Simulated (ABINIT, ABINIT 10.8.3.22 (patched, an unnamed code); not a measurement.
# A GW chain in ABINIT: NaHO (R3m)

How does a plane-wave GW calculation on NaHO (R3m) run from the first input to the gap?

Method: LDA and many-body steps on it, plane waves, in ABINIT 10.8.3.22 (patched build).

### Step 1. The structure

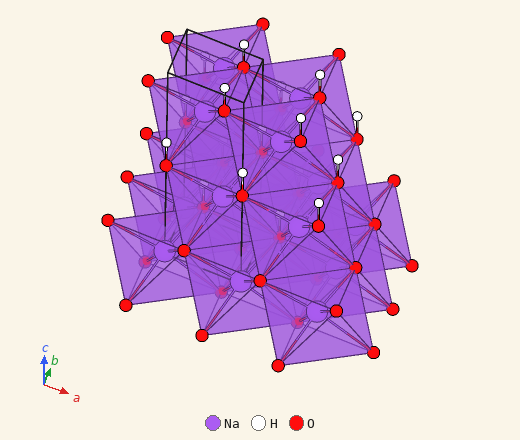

The cell as given, slightly off an axis (sodium purple, hydrogen white, oxygen red). 2×2×1 cells are drawn. This picture shows the conventional cell, with its axes. Some periodic images of atoms are drawn too.

Coordinates:

```cif
data_structure
_symmetry_space_group_name_H-M 'P 1'
_symmetry_Int_Tables_number 1
_cell_length_a 3.3610
_cell_length_b 3.3610
_cell_length_c 3.3610
_cell_angle_alpha 69.082
_cell_angle_beta 69.082
_cell_angle_gamma 69.082
_cell_volume 31.96
loop_
_atom_site_label
_atom_site_type_symbol
_atom_site_fract_x
_atom_site_fract_y
_atom_site_fract_z
_atom_site_occupancy
Na1 Na 0.01403 0.01403 0.01403 1
H2 H 0.61331 0.61331 0.61331 1
O3 O 0.48587 0.48587 0.48587 1
```

The cell and positions are those that the Materials Project relaxed with its own functionals (PBE, PBE+U or r2SCAN), kept fixed.

### Step 2. Ground state

This step: ABINIT 10.8.3.22 (patched build); DFT, LDA, plane waves, norm-conserving pseudopotentials.

The ground-state density comes first.

run.abi reads:

```
acell 3*1.0 Angstrom
rprim 
  1.905653384186 1.100229494321 2.540512334809
  -1.905653384186 1.100229494321 2.540512334809
  -0.000000000000 -2.200458988704 2.540512334782
ntypat 3
znucl 11 1 8
natom 3
typat 1 2 3
xred 
  0.014030000000 0.014030000000 0.014030000000
  0.613306000000 0.613306000000 0.613306000000
  0.485869000000 0.485869000000 0.485869000000
pp_dirpath "pseudos"
pseudos "Na.upf, H.upf, O.upf"
ecut 38
ngkpt 6 6 6
nshiftk 1
shiftk 0 0 0
kptopt 1
chksymbreak 0
nband 13
occopt 1
tolvrs 1e-10
nstep 60
prtwf 0
optforces 0
optstress 0
indata_prefix "in"
outdata_prefix "out"
tmpdata_prefix "tmp"
```

The run is started by

```
abinit run.abi > log
```

Numbers of over 12 decimals in the logs are rounded to 6 here.

Output:

```text
.Version 10.8.3.22 of ABINIT. v10.8.2 released Aug 2026.

 Symmetries : space group R3 m (#160); Bravais hR (rhombohedral)
================================================================================
 Values of the parameters that define the memory need of the present run
     intxc =       0    ionmov =       0      iscf =       7    lmnmax =       5
     lnmax =       5     mgfft =      36  mpssoang =       3    mqgrid =    3001
     natom =       3  nloc_mem =       1    nspden =       1   nspinor =       1
    nsppol =       1      nsym =       6    n1xccc =    2501    ntypat =       3
    occopt =       1   xclevel =       1
-    mband =          13        mffmem =           1         mkmem =          32
       mpw =        2432          nfft =       46656          nkpt =          32
================================================================================
  Rough estimation (10% accuracy) of disk space for files :
================================================================================

--------------------------------------------------------------------------------
------------- Echo of variables that govern the present computation ------------
--------------------------------------------------------------------------------
 -outvars: echo values of preprocessed input variables --------
            acell      1.8897261259E+00  1.8897261259E+00  1.8897261259E+00 Bohr

      chksymbreak           0
             ecut      3.80000000E+01 Hartree
-          fftalg         112

              ixc       -1012
              kpt      0.00000000E+00  0.00000000E+00  0.00000000E+00
                       1.66666667E-01  0.00000000E+00  0.00000000E+00
                       3.33333333E-01  0.00000000E+00  0.00000000E+00
                       5.00000000E-01  0.00000000E+00  0.00000000E+00
                       1.66666667E-01  1.66666667E-01  0.00000000E+00
                       3.33333333E-01  1.66666667E-01  0.00000000E+00
                       5.00000000E-01  1.66666667E-01  0.00000000E+00
                      -3.33333333E-01  1.66666667E-01  0.00000000E+00
                      -1.66666667E-01  1.66666667E-01  0.00000000E+00
   [... 21 further rows ...]
                      -3.33333333E-01  5.00000000E-01  3.33333333E-01
                       5.00000000E-01  5.00000000E-01  5.00000000E-01
         kptrlatt        6    0    0      0    6    0      0    0    6
          kptrlen      3.81080512E+01
P           mkmem          32
            natom           3
            nband          13
            ngfft          36      36      36
             nkpt          32
            nstep          60
             nsym           6
           ntypat           3
              occ      2.000000  2.000000  2.000000  2.000000  2.000000  2.000000
                       2.000000  2.000000  0.000000  0.000000  0.000000  0.000000
                       0.000000
        optforces           0
        optstress           0
            prtwf           0
            rprim      1.9056533842E+00  1.1002294943E+00  2.5405123348E+00
[...]
spgroup         160

           tolvrs      1.00000000E-10

             xred      1.4030000000E-02  1.4030000000E-02  1.4030000000E-02
[...]
znucl       11.00000    1.00000    8.00000

================================================================================

 chkinp: Checking input parameters for consistency.

================================================================================
== DATASET  1 ==================================================================
-   mpi_nproc: 1, omp_nthreads: -1 (-1 if OMP is not activated)

--- !DatasetInfo
iteration_state: {dtset: 1, }
dimensions: {natom: 3, nkpt: 32, mband: 13, nsppol: 1, nspinor: 1, nspden: 1, mpw: 2432, }
cutoff_energies: {ecut:  38.0, pawecutdg:  -1.0, }
electrons: {nelect:   1.60000000E+01, charge:   0.00000000E+00, occopt:   1.00000000E+00, tsmear:   1.00000000E-02, }

 Real(R)+Recip(G) space primitive vectors, cartesian coordinates (Bohr,Bohr^-1):
 R(1)=  3.6011630  2.0791324  4.8008725  G(1)=  0.1388440  0.0801616  0.0694318
 R(2)= -3.6011630  2.0791324  4.8008725  G(2)= -0.1388440  0.0801616  0.0694318
 R(3)=  0.0000000 -4.1582648  4.8008725  G(3)=  0.0000000 -0.1603233  0.0694318
 Unit cell volume ucvol=  2.1567329E+02 bohr^3
 Angles (23,13,12)=  6.90815328E+01  6.90815328E+01  6.90815328E+01 degrees

 getcut: wavevector=  0.0000  0.0000  0.0000  ngfft=  36  36  36
         ecut(hartree)=     38.000   => boxcut(ratio)=   2.04363

--- Pseudopotential description ------------------------------------------------
- Na Generated using ONCVPSP code by D. R. Hamann
- 11.00000   9.00000  180309                  znucl, zion, pspdat
12 -1012 1 -1 1968                            pspcod,pspxc,lmax,lloc,mmax
     nproj     2     2     0
  pspatm : epsatm=    9.37365322
         --- l  ekb(1:nproj) -->
[...]
pspatm: atomic psp has been read  and splines computed

- H Generated using ONCVPSP code by D. R. Hamann
-  1.00000   1.00000  180309                  znucl, zion, pspdat
12 -1012 1 -1 1180                            pspcod,pspxc,lmax,lloc,mmax
     nproj     2     1     0
  pspatm : epsatm=    0.35439867
         --- l  ekb(1:nproj) -->
[...]
1   -0.275071
 pspatm: atomic psp has been read  and splines computed

- O Generated using ONCVPSP code by D. R. Hamann
-  8.00000   6.00000  201201                  znucl, zion, pspdat
12 -1012 2 -1 926                             pspcod,pspxc,lmax,lloc,mmax
     nproj     2     2     1
  pspatm : epsatm=    6.27558587
         --- l  ekb(1:nproj) -->
[...]
2   -1.033686
 pspatm: atomic psp has been read  and splines computed

   2.56058204E+02                                ecore*ucvol(ha*bohr**3)
--------------------------------------------------------------------------------

_setup2: Arith. and geom. avg. npw (full set) are    2412.560    2412.546

================================================================================

--- !BeginCycle
iteration_state: {dtset: 1, }
solver: {iscf: 7, nstep: 60, nline: 4, wfoptalg: 0, }
tolerances: {tolvrs: 1.00E-10, }

     iter   Etot(hartree)      deltaE(h)  residm     vres2
 ETOT  1  -62.606052113920    -6.261E+01 6.686E-02 5.255E+02
 ETOT  2  -62.563025706743     4.303E-02 4.355E-03 5.803E+02
 ETOT  3  -62.752312079257    -1.893E-01 5.190E-03 2.018E+01
 ETOT  4  -62.757293969079    -4.982E-03 7.267E-04 3.498E-01
 ETOT  5  -62.757392883354    -9.891E-05 1.499E-04 7.929E-03
 ETOT  6  -62.757394711601    -1.828E-06 1.323E-04 4.952E-04
 ETOT  7  -62.757394825573    -1.140E-07 2.041E-05 1.016E-05
 ETOT  8  -62.757394828566    -2.993E-09 5.722E-05 1.195E-06
 ETOT  9  -62.757394828776    -2.101E-10 1.377E-05 1.459E-07
 ETOT 10  -62.757394828815    -3.913E-11 3.740E-05 4.435E-10
 ETOT 11  -62.757394828814     5.329E-13 8.897E-06 1.832E-11

 At SCF step   11       vres2   =  1.83E-11 < tolvrs=  1.00E-10 =>converged.

--- !ResultsGS
iteration_state: {dtset: 1, }
comment   : Summary of ground state results
lattice_vectors:
- [  3.6011630,   2.0791324,   4.8008725, ]
- [ -3.6011630,   2.0791324,   4.8008725, ]
- [ -0.0000000,  -4.1582648,   4.8008725, ]
lattice_lengths: [   6.35134,    6.35134,    6.35134, ]
lattice_angles: [ 69.082,  69.082,  69.082, ] # degrees, (23, 13, 12)
lattice_volume:   2.1567329E+02
convergence: {deltae:  5.329E-13, res2:  1.832E-11, residm:  8.897E-06, diffor:  0.000E+00, }
etotal    :  -6.27573948E+01
entropy   :   0.00000000E+00
fermie    :  -2.58065891E-02
cartesian_stress_tensor: null
pressure_GPa: null
xred      :
- [  1.4030E-02,   1.4030E-02,   1.4030E-02, Na]
- [  6.1331E-01,   6.1331E-01,   6.1331E-01,  H]
- [  4.8587E-01,   4.8587E-01,   4.8587E-01,  O]
cartesian_forces: null
force_length_stats: {min: null, max: null, mean: null, }

 Integrated electronic density in atomic spheres:
 ------------------------------------------------
 Atom  Sphere_radius  Integrated_density
[...]
2        2.00000          3.45849196
    3        2.00000          6.26160972
================================================================================

 ----iterations are completed or convergence reached----

 Mean square residual over all n,k,spin=   22.603E-09; max=  88.970E-07
 reduced coordinates (array xred) for    3 atoms
       0.014030000000      0.014030000000      0.014030000000
       0.613306000000      0.613306000000      0.613306000000
       0.485869000000      0.485869000000      0.485869000000
 rms dE/dt=  0.0000E+00; max dE/dt=  0.0000E+00; dE/dt below (all hartree)
    1       0.000000000000      0.000000000000      0.000000000000
    2       0.000000000000      0.000000000000      0.000000000000
    3       0.000000000000      0.000000000000      0.000000000000

 cartesian coordinates (angstrom) at end:
    1     -0.000000    -8.7e-13     0.106930
    2     -0.000000    -3.803e-11     4.674334
    3      0.000000    -3.012e-11     3.703069
 length scales=  1.889726125908  1.889726125908  1.889726125908 bohr
              =  1.000000000000  1.000000000000  1.000000000000 angstroms
 prteigrs : about to open file out_EIG
 Fermi (or HOMO) energy (hartree) =  -0.02581   Average Vxc (hartree)=  -0.34463
 Eigenvalues (hartree) for nkpt=  32  k points:
 kpt#   1, nband= 13, wtk=  0.00463, kpt=  0.0000  0.0000  0.0000 (reduced coord)
  -1.81051   -0.79962   -0.79962   -0.79887   -0.64460   -0.14598   -0.02581   -0.02581
   0.08719    0.44655    0.44655    0.45892    0.59542
 prteigrs : prtvol=0 or 1, do not print more k-points.

--- !EnergyTerms
iteration_state     : {dtset: 1, }
comment             : Components of total free energy in Hartree
kinetic             :  3.93727083942869E+01
hartree             :  2.14289203036214E+01
xc                  : -1.11610480363770E+01
Ewald energy        : -3.50023687077107E+01
psp_core            :  1.18725044553428E+00
local_psp           : -6.09528000717952E+01
non_local_psp       : -1.76300571563742E+01
total_energy        : -6.27573948288145E+01
total_energy_eV     : -1.70771571047840E+03
band_energy         : -1.02548928020765E+01

== END DATASET(S) ==============================================================
================================================================================

 -outvars: echo values of variables after computation  --------
           etotal     -6.2757394829E+01
            nband          13
             nkpt          32
          spgroup         160
 [... the other variables as echoed above ...]

 Calculation completed.
```

Run time: 23 s. Hardware: 1 MPI rank of Arm Neoverse V2, shared host; peak memory 0.08 GiB.

This step gave:

| Quantity | Value |
| --- | --- |
| total energy | -1707.7157 eV |
| gap | 3.075 eV |
| k of the valence top | 0, 0, 0 |
| k of the conduction bottom | 0, 0, 0 |
| least direct gap | 3.075 eV |

The gap is direct, at Γ.

(Continued in part 2 of 3.)

[Paths, hosts, dates, memory and timing lines, banners, echoed tables and standing remarks are left out of the program output.]

[Logs are printed without paths, hosts, clocks, repeated set-up lines and the standing remarks that a program may print on its own settings, such as how far it seeks lower states.]

[Runs of the session that timed out or met a known fault of the program may be left out.]

[Hosts, paths, dates, database ids (printed as entryN), source tags and the programs' standing remarks are cut or masked in the printed files.]

[G0W0 gaps are taken among the corrected bands and points alone; a level outside them can change the order at an edge.]

[Where the unnamed code stands beside ABINIT at settings called matched, ABINIT's density can come from a denser mesh and the files from another edition; pairs whose starting gaps differed by over 0.03 eV were left out, so agreement reads better than it is.]
